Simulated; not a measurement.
**Run report: TiH4O4, geometry relaxation (part 1 of 2)**

System: TiH4O4.
Method: RKS PBE0-D4/def2-TZVP.

Figures and captions count atoms from 1; the log counts them from 0 in places.

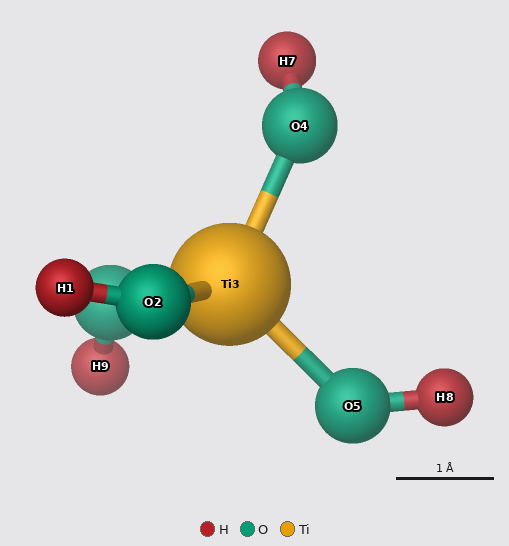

Figure 1. The starting structure (ball-and-stick view, seen at a tilt; atoms are numbered from 1 in the order of the input). Sticks mark near contacts.

## Input
```yaml
crystal:
  periodic: [false, false, false]
  atoms:
    - {symbol: H, position_ang: [-0.334430, -1.202737, 1.917129]}
    - {symbol: O, position_ang: [-0.480606, -0.605760, 1.182299]}
    - {symbol: Ti, position_ang: [0.279012, 1.007237, 0.860426]}
    - {symbol: O, position_ang: [1.709355, 0.805425, -0.214083]}
    - {symbol: O, position_ang: [-0.935018, 2.074185, 0.075957]}
    - {symbol: O, position_ang: [0.832256, 1.731579, 2.406975]}
    - {symbol: H, position_ang: [2.616092, 1.087396, -0.088635]}
    - {symbol: H, position_ang: [-0.927922, 2.496619, -0.783703]}
    - {symbol: H, position_ang: [0.555508, 2.519303, 2.876238]}
basis:
  gaussian: {orbitals: def2-TZVP}
hamiltonian: {xc: pbe0, dispersion: d4}
relax: {f_tol: 0.005, max_steps: 200}
```

Machine: 4 CPU threads, shared host.

Run as:
```bash
dft run in.yaml --threads 4 --pin off --events-out ev --progress --plain --max-ram 46080MiB --backend cuda --devices 0, --max-vram 37GiB
```

## Output
```
Functional definition: PBE0
  name "PBE0"
  cite "Adamo & Barone, J. Chem. Phys. 110, 6158 (1999) doi:10.1063/1.478522"
  cite "Perdew, Burke & Ernzerhof, Phys. Rev. Lett. 77, 3865 (1996) doi:10.1103/PhysRevLett.77.3865"
  parent pbe
  parameter a = 0.25
  parameter kappa = 0.804
  parameter beta = 0.06672455060314922
  exchange = (1 - a)*pbe_x(kappa = kappa, mu = beta*pi^2/3) + a*exact_x
  correlation = pbe_c(beta = beta)
1246 factors; their error is unknown
mean field evaluation 1: about -31343.8560 eV, gradient 1.1e2 eV
mean field evaluation 2: about -31094.8170 eV, gradient 4.5e2 eV
mean field evaluation 4: about -31362.6079 eV, gradient 2.6e1 eV
mean field evaluation 8: about -31363.8075 eV, gradient 2.7e-1 eV
mean field evaluation 16: about -31363.9469 eV, gradient 5.0e-3 eV
mean field -31363.94690519 eV, -1152.6037895189 hartree, gradient 6.1e-5 eV, S^2 0.000000; 0 other end points of the search recorded, 0 dependent functions left out
the calculation of the forces begins
reference -31363.94694280 eV, -1152.6037909011 hartree; 29, 29 occupied and 164, 164 virtual orbitals, 1246 factors
relax step   1: F+E_penalty+E_count = -31364.09487135 eV  Δ(F+E_penalty+E_count) = +0.000e0 eV  max|allowed force component| = 1.901e-1 eV/Å  Δτ_max = 0.0000 Å  (31 SCF iters, accepted)
these checks for a lower state are left out or cut short: starts, cluster_reference, orbital_swaps, neighbouring_geometries, increment
1246 factors; their error is unknown
mean field -31363.94765167 eV, -1152.6038169515 hartree, gradient 9.7e-6 eV, S^2 0.000000; 0 other end points of the search recorded, 0 dependent functions left out
[... from here on the field's lines of each further geometry are left out, up to the last ...]
relax step   2: F+E_penalty+E_count = -31364.09563154 eV  Δ(F+E_penalty+E_count) = -7.602e-4 eV  max|allowed force component| = 6.482e-2 eV/Å  Δτ_max = 0.0071 Å  (35 SCF iters, accepted)
relax step   3: F+E_penalty+E_count = -31364.09606707 eV  Δ(F+E_penalty+E_count) = -4.355e-4 eV  max|allowed force component| = 2.821e-2 eV/Å  Δτ_max = 0.0130 Å  (34 SCF iters, accepted)
relax step   4: F+E_penalty+E_count = -31364.09632158 eV  Δ(F+E_penalty+E_count) = -2.545e-4 eV  max|allowed force component| = 4.507e-2 eV/Å  Δτ_max = 0.0154 Å  (34 SCF iters, accepted)
relax step   5: F+E_penalty+E_count = -31364.09656015 eV  Δ(F+E_penalty+E_count) = -2.386e-4 eV  max|allowed force component| = 3.268e-2 eV/Å  Δτ_max = 0.0214 Å  (33 SCF iters, accepted)
relax step   6: F+E_penalty+E_count = -31364.09668826 eV  Δ(F+E_penalty+E_count) = -1.281e-4 eV  max|allowed force component| = 2.807e-2 eV/Å  Δτ_max = 0.0123 Å  (34 SCF iters, accepted)
relax step   7: F+E_penalty+E_count = -31364.09681544 eV  Δ(F+E_penalty+E_count) = -1.272e-4 eV  max|allowed force component| = 8.695e-2 eV/Å  Δτ_max = 0.0382 Å  (34 SCF iters, accepted)
relax step   8: F+E_penalty+E_count = -31364.09695138 eV  Δ(F+E_penalty+E_count) = -1.359e-4 eV  max|allowed force component| = 5.066e-2 eV/Å  Δτ_max = 0.0072 Å  (35 SCF iters, accepted)
relax step   9: F+E_penalty+E_count = -31364.09709417 eV  Δ(F+E_penalty+E_count) = -1.428e-4 eV  max|allowed force component| = 3.165e-2 eV/Å  Δτ_max = 0.0544 Å  (34 SCF iters, accepted)
relax step  10: F+E_penalty+E_count = -31364.09748652 eV  Δ(F+E_penalty+E_count) = -3.923e-4 eV  max|allowed force component| = 1.462e-2 eV/Å  Δτ_max = 0.0260 Å  (33 SCF iters, accepted)
relax step  11: F+E_penalty+E_count = -31364.03280393 eV  Δ(F+E_penalty+E_count) = +6.468e-2 eV  max|allowed force component| = 1.997e0 eV/Å  Δτ_max = 0.1968 Å  (40 SCF iters, rejected (line search))
relax step  12: F+E_penalty+E_count = -31364.09757667 eV  Δ(F+E_penalty+E_count) = -9.015e-5 eV  max|allowed force component| = 1.216e-2 eV/Å  Δτ_max = 0.0105 Å  (34 SCF iters, accepted)
relax step  13: F+E_penalty+E_count = -31364.09757239 eV  Δ(F+E_penalty+E_count) = +4.284e-6 eV  max|allowed force component| = 3.061e-2 eV/Å  Δτ_max = 0.0104 Å  (34 SCF iters, rejected (line search))
relax step  14: F+E_penalty+E_count = -31364.09760968 eV  Δ(F+E_penalty+E_count) = -3.301e-5 eV  max|allowed force component| = 5.860e-3 eV/Å  Δτ_max = 0.0051 Å  (35 SCF iters, accepted)
relax step  15: F+E_penalty+E_count = -31364.09767976 eV  Δ(F+E_penalty+E_count) = -7.008e-5 eV  max|allowed force component| = 9.478e-2 eV/Å  Δτ_max = 0.0476 Å  (34 SCF iters, accepted)
relax step  16: F+E_penalty+E_count = -31364.09782015 eV  Δ(F+E_penalty+E_count) = -1.404e-4 eV  max|allowed force component| = 2.424e-2 eV/Å  Δτ_max = 0.0016 Å  (36 SCF iters, accepted)
relax step  17: F+E_penalty+E_count = -31364.09784569 eV  Δ(F+E_penalty+E_count) = -2.554e-5 eV  max|allowed force component| = 1.488e-2 eV/Å  Δτ_max = 0.0080 Å  (35 SCF iters, accepted)
relax step  18: F+E_penalty+E_count = -31364.09791596 eV  Δ(F+E_penalty+E_count) = -7.027e-5 eV  max|allowed force component| = 1.643e-2 eV/Å  Δτ_max = 0.0207 Å  (34 SCF iters, accepted)
relax step  19: F+E_penalty+E_count = -31364.09791302 eV  Δ(F+E_penalty+E_count) = +2.943e-6 eV  max|allowed force component| = 7.875e-2 eV/Å  Δτ_max = 0.0380 Å  (33 SCF iters, rejected (line search))
relax step  20: F+E_penalty+E_count = -31364.09788705 eV  Δ(F+E_penalty+E_count) = +2.891e-5 eV  max|allowed force component| = 5.229e-2 eV/Å  Δτ_max = 0.0118 Å  (34 SCF iters, rejected (line search))
relax step  21: F+E_penalty+E_count = -31364.09794232 eV  Δ(F+E_penalty+E_count) = -2.636e-5 eV  max|allowed force component| = 3.731e-3 eV/Å  Δτ_max = 0.0058 Å  (35 SCF iters, accepted)
relax step  22: F+E_penalty+E_count = -31364.09794973 eV  Δ(F+E_penalty+E_count) = -7.407e-6 eV  max|allowed force component| = 5.493e-2 eV/Å  Δτ_max = 0.0363 Å  (32 SCF iters, accepted)
relax step  23: F+E_penalty+E_count = -31364.09799006 eV  Δ(F+E_penalty+E_count) = -4.033e-5 eV  max|allowed force component| = 1.394e-2 eV/Å  Δτ_max = 0.0075 Å  (35 SCF iters, accepted)
relax step  24: F+E_penalty+E_count = -31364.09800212 eV  Δ(F+E_penalty+E_count) = -1.206e-5 eV  max|allowed force component| = 1.330e-3 eV/Å  Δτ_max = 0.0055 Å  (35 SCF iters, accepted)
relax step  25: F+E_penalty+E_count = -31364.09800898 eV  Δ(F+E_penalty+E_count) = -6.860e-6 eV  max|allowed force component| = 2.547e-3 eV/Å  Δτ_max = 0.0105 Å  (35 SCF iters, accepted)
the calculation of the forces begins
reference -31363.95006945 eV, -1152.6039058035 hartree; 29, 29 occupied and 164, 164 virtual orbitals, 1246 factors
relax step  26: F+E_penalty+E_count = -31364.09801050 eV  Δ(F+E_penalty+E_count) = -1.519e-6 eV  max|allowed force component| = 3.885e-3 eV/Å  Δτ_max = 0.0077 Å  (35 SCF iters, accepted)
```

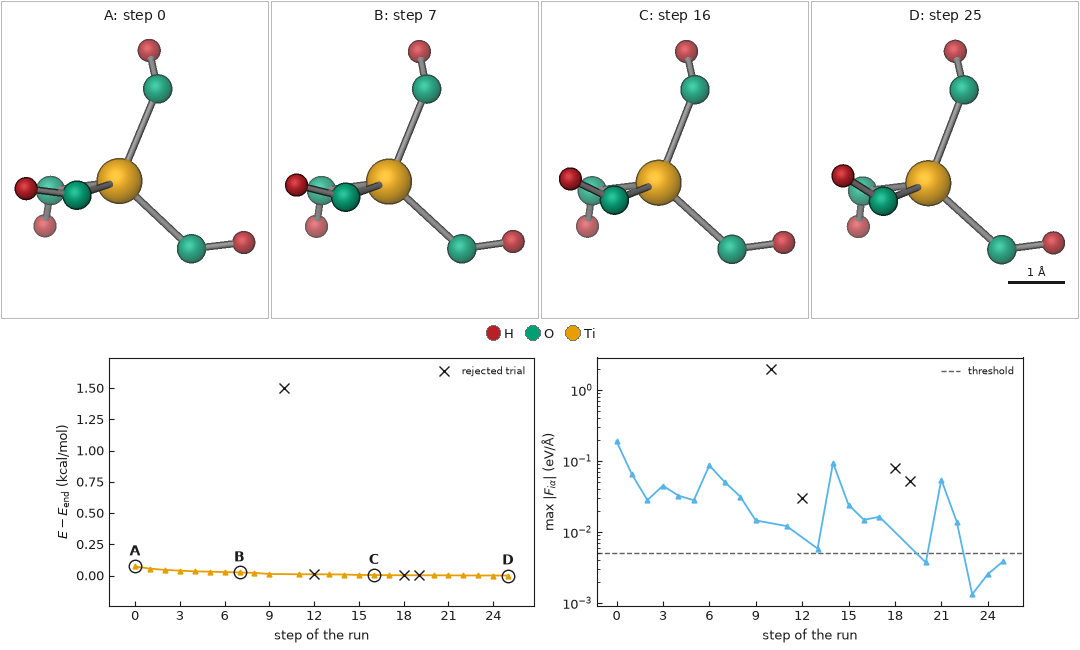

Figure 2. Frames of the relaxation (ball-and-stick view, seen at a tilt) above the curves, on which the letters mark them (the first geometry is step 0 here and step 1 in the log).

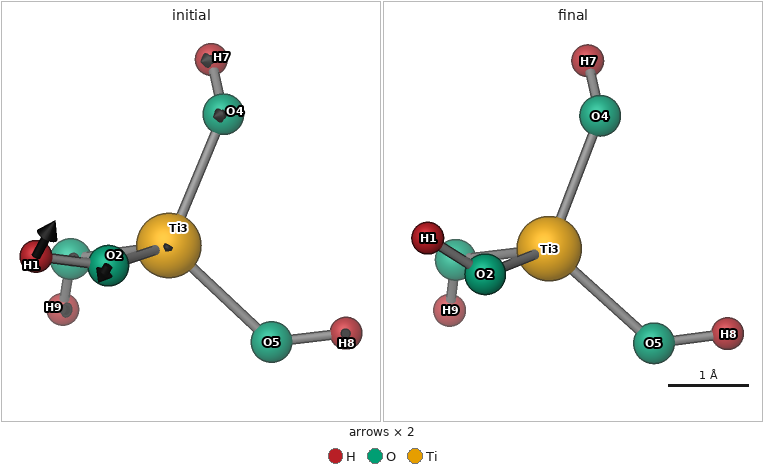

Figure 3. Before (left) and after (right) the relaxation, at one scale (ball-and-stick view, seen at a tilt). The black arrows give the displacements, magnified 2 times. The energy falls by 0.07 kcal/mol in 25 geometry steps. Largest force component: 0.19 eV/Å at the start, 0.0039 eV/Å at the end. The line search rejected the trial steps at points 10, 12, 18, 19 (counted from 0) and went back. The largest move after the best rigid fit is that of H1, 0.29 Å. By element the largest moves are H 0.29 Å, O 0.14 Å, Ti 0.05 Å. Among the contacts that change: O2–Ti3 1.812 → 1.804 Å. (Atoms are counted from 1 in the order of the input.)

```
1246 factors; their error is unknown
mean field -31363.95003180 eV, -1152.6039044197 hartree, gradient 9.4e-6 eV, S^2 0.000000; 1 other end points of the search recorded, 0 dependent functions left out
the calculation of the forces begins
reference -31363.95006945 eV, -1152.6039058035 hartree; 29, 29 occupied and 164, 164 virtual orbitals, 1246 factors
Total energy: -31364.09804816 eV, -1152.6093439205 hartree
Atom 0 at    -0.193043    -1.334048     1.706368 Å, force    -0.000997     0.003885    -0.001892 eV/Å
Atom 1 at    -0.549849    -0.551060     1.285827 Å, force     0.000584    -0.003554     0.001820 eV/Å
Atom 2 at     0.249012     1.018405     0.893031 Å, force     0.000413    -0.000993     0.000240 eV/Å
Atom 3 at     1.681793     0.741580    -0.161788 Å, force     0.000568     0.000471    -0.000316 eV/Å
Atom 4 at    -0.956974     2.066981     0.070165 Å, force    -0.000160    -0.000100     0.000531 eV/Å
Atom 5 at     0.844605     1.811628     2.395046 Å, force    -0.000330     0.000376     0.000174 eV/Å
Atom 6 at     2.590302     1.017284    -0.034699 Å, force    -0.000490    -0.000167     0.000010 eV/Å
Atom 7 at    -0.914776     2.533373    -0.765252 Å, force     0.000183     0.000197    -0.000552 eV/Å
Atom 8 at     0.563175     2.609103     2.843906 Å, force     0.000230    -0.000115    -0.000015 eV/Å
Dipole moment:     0.352545     0.283858     0.043085 e Å
```

## Trajectory as extended XYZ (Å, eV, eV/Å), 24 of the 26 frames kept, from step=1 to step=26
```
9
Properties=species:S:1:pos:R:3:forces:R:3 step=1 energy=-31364.09487
H    -0.3344   -1.2027    1.9171    0.0011   0.0087  -0.0150
O    -0.4806   -0.6058    1.1823    0.0497   0.1255  -0.0161
Ti    0.2790    1.0072    0.8604   -0.0609  -0.1901   0.0773
O     1.7094    0.8054   -0.2141    0.0370   0.0042  -0.0268
O    -0.9350    2.0742    0.0760   -0.0335   0.0193  -0.0498
O     0.8323    1.7316    2.4070    0.0139   0.0262   0.0299
H     2.6161    1.0874   -0.0886   -0.0101   0.0021  -0.0050
H    -0.9279    2.4966   -0.7837    0.0019   0.0099   0.0111
H     0.5555    2.5193    2.8762    0.0009  -0.0057  -0.0056
9
Properties=species:S:1:pos:R:3:forces:R:3 step=2 energy=-31364.09563
H    -0.3349   -1.2045    1.9163   -0.0014  -0.0059  -0.0050
O    -0.4824   -0.6056    1.1836    0.0250   0.0616  -0.0018
Ti    0.2784    1.0033    0.8635   -0.0329  -0.0648   0.0144
O     1.7080    0.8047   -0.2141    0.0197  -0.0076  -0.0098
O    -0.9345    2.0700    0.0740   -0.0198  -0.0003  -0.0219
O     0.8323    1.7325    2.4084    0.0084   0.0077   0.0194
H     2.6133    1.0921   -0.0922   -0.0054   0.0044  -0.0024
H    -0.9215    2.4993   -0.7822    0.0064   0.0062   0.0106
H     0.5554    2.5215    2.8752    0.0000  -0.0013  -0.0034
9
Properties=species:S:1:pos:R:3:forces:R:3 step=3 energy=-31364.09607
H    -0.3330   -1.2079    1.9159   -0.0035  -0.0105  -0.0036
O    -0.4841   -0.6053    1.1870   -0.0013  -0.0038   0.0143
Ti    0.2768    0.9993    0.8654    0.0063   0.0282  -0.0222
O     1.7071    0.8003   -0.2131    0.0021  -0.0089   0.0057
O    -0.9359    2.0636    0.0703   -0.0088  -0.0064  -0.0058
O     0.8311    1.7332    2.4093    0.0026  -0.0044  -0.0005
H     2.6097    1.0984   -0.0967   -0.0040   0.0041   0.0006
H    -0.9121    2.5074   -0.7782    0.0080   0.0001   0.0125
H     0.5548    2.5243    2.8727   -0.0014   0.0015  -0.0011
9
Properties=species:S:1:pos:R:3:forces:R:3 step=4 energy=-31364.09632
H    -0.3299   -1.2135    1.9153   -0.0037  -0.0079  -0.0057
O    -0.4864   -0.6061    1.1915   -0.0088  -0.0228   0.0184
Ti    0.2751    0.9961    0.8657    0.0145   0.0451  -0.0263
O     1.7067    0.7947   -0.2110    0.0005  -0.0044   0.0079
O    -0.9382    2.0576    0.0671   -0.0026   0.0001  -0.0081
O     0.8297    1.7346    2.4078    0.0017  -0.0041  -0.0077
H     2.6062    1.1041   -0.0994   -0.0060   0.0014   0.0022
H    -0.9027    2.5182   -0.7724    0.0064  -0.0083   0.0193
H     0.5538    2.5277    2.8680   -0.0020   0.0010   0.0000
9
Properties=species:S:1:pos:R:3:forces:R:3 step=5 energy=-31364.09656
H    -0.3228   -1.2244    1.9118   -0.0038   0.0014  -0.0132
O    -0.4912   -0.6072    1.1989   -0.0051  -0.0218   0.0208
Ti    0.2723    0.9925    0.8656    0.0115   0.0280  -0.0144
O     1.7060    0.7868   -0.2076    0.0057   0.0017   0.0032
O    -0.9415    2.0509    0.0637    0.0006   0.0168  -0.0260
O     0.8293    1.7391    2.4032    0.0017  -0.0007  -0.0066
H     2.6015    1.1092   -0.1002   -0.0099  -0.0030   0.0032
H    -0.8905    2.5332   -0.7631    0.0013  -0.0216   0.0327
H     0.5512    2.5331    2.8604   -0.0019  -0.0008   0.0004
9
Properties=species:S:1:pos:R:3:forces:R:3 step=6 energy=-31364.09669
H    -0.3152   -1.2319    1.9057   -0.0038   0.0076  -0.0178
O    -0.4954   -0.6053    1.2038    0.0010  -0.0133   0.0212
Ti    0.2707    0.9928    0.8656    0.0028   0.0082  -0.0057
O     1.7048    0.7832   -0.2059    0.0068   0.0034  -0.0004
O    -0.9436    2.0499    0.0629    0.0025   0.0175  -0.0262
O     0.8308    1.7436    2.3999    0.0016   0.0011  -0.0023
H     2.5997    1.1071   -0.0976   -0.0083  -0.0034   0.0028
H    -0.8866    2.5381   -0.7600   -0.0016  -0.0198   0.0281
H     0.5492    2.5358    2.8581   -0.0010  -0.0013   0.0002
```

Timing: the PBE0-D4/def2-TZVP relaxation behind this (9 atoms in its input) took 36 s of wall time on one NVIDIA H100 GPU, with 4 threads of AMD EPYC 7R13. The machine and GPU were shared, so the time is rough. The program was a development build.
